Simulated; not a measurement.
**ClH5NSi2 radical: inputs that go wrong**

3 inputs were typed for ClH5NSi2 radical. Each is run as it stands; the log then has to tell whether the result can be used.

Computed with an electronic-structure code, Gaussian basis. Level: the settings change from run to run.

## Step 1: The geometry

An earlier PBE0-D4 in a triple-zeta def2 set relaxation fixed the geometry.

9 atoms, charge 0, spin multiplicity 2.

Atoms are counted from 1 here; the program's logs count them from 0.

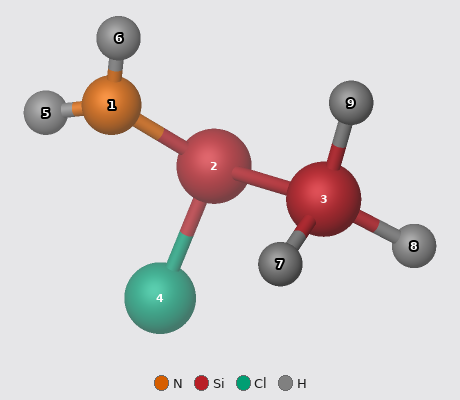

The geometry (nitrogen orange, silicon red, chlorine teal, hydrogen grey); atoms are numbered from 1 in the order of the file.

## Step 2: Attempt 1

in.yaml reads:

```yaml
crystal:
  periodic: [false, false, false]
  atoms:
    - {symbol: N, position_ang: [-0.942202, 1.392529, 0.660835]}
    - {symbol: Si, position_ang: [-0.346916, -0.195119, 0.944602]}
    - {symbol: Si, position_ang: [0.593094, -1.070551, -1.029418]}
    - {symbol: Cl, position_ang: [1.134880, 0.041608, 2.377659]}
    - {symbol: H, position_ang: [-0.972607, 2.066667, 1.410200]}
    - {symbol: H, position_ang: [-1.676124, 1.546358, -0.013191]}
    - {symbol: H, position_ang: [1.754944, -0.282491, -1.524999]}
    - {symbol: H, position_ang: [1.013880, -2.471714, -0.770469]}
    - {symbol: H, position_ang: [-0.470448, -1.073687, -2.072320]}
basis:
  gaussian: {orbitals: aug-cc-pVDZ}
magnetization: {spin_polarized: true, initial_magnetization: 1}
hamiltonian: {xc: {name: r2SCANh}}
accuracy: high
smearing: {width: 0.1}
```

Run with:

```console
dft run in.yaml --threads 4 --pin off --events-out ev --progress --plain --max-ram 10444MiB
```

What it wrote:

```text
Error: YAML parse error: error: line 18 column 1: unknown field `smearing`, expected one of crystal, accuracy, basis, kpoints, hamiltonian, magnetization, projection, total_charge, correlation, batch, efield, external_charges, scf, relax, neb, saddle, md, ramp, phonons, dielectric, real_time, elastic, magnetic_configurations, gw, evaluate, workflow, output, checkpoint, execution
  --> <input>:18:1
   |
16 | hamiltonian: {xc: {name: r2SCANh}}
17 | accuracy: high
18 | smearing: {width: 0.1}
   | ^ unknown field `smearing`, expected one of crystal, accuracy, basis, kpoints, hamiltonian, magnetization, projection, total_charge, correlation, batch, efield, external_charges, scf, relax, neb, saddle, md, ramp, phonons, dielectric, real_time, elastic, magnetic_configurations, gw, evaluate, workflow, output, checkpoint, execution
```

Wall time 0.05 s (4 threads of Intel Xeon 6975P-C, shared host).

What is wrong: The program refused the input. The input holds a key that doesn't belong there. Fix: remove the key, or spell it as the input reference has it.

## Step 3: Attempt 2

in.yaml reads:

```yaml
crystal:
  periodic: [false, false, false]
  atoms:
    - {symbol: N, position_ang: [-0.942202, 1.392529, 0.660835]}
    - {symbol: Si, position_ang: [-0.346916, -0.195119, 0.944602]}
    - {symbol: Si, position_ang: [0.593094, -1.070551, -1.029418]}
    - {symbol: Cl, position_ang: [1.134880, 0.041608, 2.377659]}
    - {symbol: H, position_ang: [-0.972607, 2.066667, 1.410200]}
    - {symbol: H, position_ang: [-1.676124, 1.546358, -0.013191]}
    - {symbol: H, position_ang: [1.754944, -0.282491, -1.524999]}
    - {symbol: H, position_ang: [1.013880, -2.471714, -0.770469]}
    - {symbol: H, position_ang: [-0.470448, -1.073687, -2.072320]}
basis:
  gaussian: {orbitals: cc-pVTZ-rifit, nuclear_model: gaussian}
magnetization: {spin_polarized: true, initial_magnetization: 1}
hamiltonian: {xc: {name: r2SCAN}, dispersion: rvv10}
accuracy: high
output: {forces: true}
```

Launched as before.

What it wrote:

```text
Functional definition: r2SCAN+rVV10
  name "r2SCAN+rVV10"
  cite "Furness, Kaplan, Ning, Perdew & Sun, J. Phys. Chem. Lett. 11, 8208 (2020) doi:10.1021/acs.jpclett.0c02405"
  cite "Furness, Kaplan, Ning, Perdew & Sun, J. Phys. Chem. Lett. 11, 9248 (2020) doi:10.1021/acs.jpclett.0c03077"
  cite "Vydrov & Van Voorhis, J. Chem. Phys. 133, 244103 (2010) doi:10.1063/1.3521275"
  cite "Sabatini, Gorni & de Gironcoli, Phys. Rev. B 87, 041108(R) (2013) doi:10.1103/PhysRevB.87.041108"
  cite "Ning et al., Phys. Rev. B 106, 075422 (2022) doi:10.1103/PhysRevB.106.075422"
  parent "r2scan"
  parameter k0 = 0.174
  parameter k1 = 0.065
  parameter a1 = 4.9479
  exchange = r2scan_x(k0 = k0, k1 = k1, a1 = a1)
  correlation = r2scan_c + rvv10(11.95, 0.0093)
Error: with its integrals the run needs 15.69 GiB of memory, and 10.19 GiB are given
refused for memory
```

It took 0.6 s on 4 threads of Intel Xeon 6975P-C, shared host.

Diagnosis: Refused before any calculation. The set cc-pVTZ-rifit is made for fitting, not for orbitals. The message speaks of memory, but more memory would only let a meaningless calculation run. To mend it, name an orbital basis such as cc-pVTZ, and keep the fitting set for the fitting key.

## Step 4: Attempt 3

in.yaml reads:

```yaml
crystal:
  periodic: [false, false, false]
  atoms:
    - {symbol: N, position_ang: [-0.900345, 1.428324, 0.583482]}
    - {symbol: Si, position_ang: [-0.277822, -0.376814, 0.886610]}
    - {symbol: Si, position_ang: [0.725358, -1.021501, -0.863602]}
    - {symbol: Cl, position_ang: [1.170623, 0.070764, 2.555958]}
    - {symbol: H, position_ang: [-0.978684, 2.080933, 1.351453]}
    - {symbol: H, position_ang: [-1.564724, 1.552092, 0.058612]}
    - {symbol: H, position_ang: [1.673162, -0.281710, -1.486227]}
    - {symbol: H, position_ang: [1.096071, -2.533473, -0.805765]}
    - {symbol: H, position_ang: [-0.399271, -1.139572, -2.123569]}
basis:
  gaussian: {orbitals: aug-pcseg-2}
magnetization: {spin_polarized: true, initial_magnetization: 1}
hamiltonian: {xc: {name: PBE1PBE}}
```

The command is unchanged.

What it wrote:

```text
Error: YAML parse error: error: line 16 column 19: hamiltonian.xc: no functional is named "PBE1PBE"; the names, which are not case-sensitive, are SVWN5, SPW92, PBE, PBE0, PBEsol, revPBE, revPBE0, RPBE, rPW86-PBE, HSE06, wPBEh, LC-wPBE, HISS, HF, BLYP, B3LYP, B3LYP5, BHLYP, CAM-B3LYP, r2SCAN, r2SCANh, r2SCAN0, r2SCAN50, B97, wB97, wB97X, wB97X-V, B97M-V, wB97M-V, B2PLYP, B2GP-PLYP, PBE0-DH, PBE-QIDH
  --> <input>:16:19
   |
14 |   gaussian: {orbitals: aug-pcseg-2}
15 | magnetization: {spin_polarized: true, initial_magnetization: 1}
16 | hamiltonian: {xc: {name: PBE1PBE}}
   |                   ^ hamiltonian.xc: no functional is named "PBE1PBE"; the names, which are not case-sensitive, are SVWN5, SPW92, PBE, PBE0, PBEsol, revPBE, revPBE0, RPBE, rPW86-PBE, HSE06, wPBEh, LC-wPBE, HISS, HF, BLYP, B3LYP, B3LYP5, BHLYP, CAM-B3LYP, r2SCAN, r2SCANh, r2SCAN0, r2SCAN50, B97, wB97, wB97X, wB97X-V, B97M-V, wB97M-V, B2PLYP, B2GP-PLYP, PBE0-DH, PBE-QIDH
```

Wall time 0.05 s (4 threads of Intel Xeon 6975P-C, shared host).

**Diagnosis.** Refused before any calculation. The method's name isn't one that the program takes here. Its coordinates are also moved off the relaxed structure (shortest distance 0.86 Å, against 1.01 Å), and have to be restored too. Cure: name a functional that the program knows.

## Step 5: Summary

```csv
attempt,level,ended,cause,time
1,r2SCANh/aug-cc-pVDZ,refused,the input holds a key that doesn't belong there,0.05 s
2,r2SCAN/cc-pVTZ-rifit,refused,"the set cc-pVTZ-rifit is made for fitting, not for orbitals",0.6 s
3,PBE1PBE/aug-pcseg-2,refused,the method's name isn't one that the program takes here,0.05 s
```

**Reading.** 3 refused. A refusal costs next to no computing time.
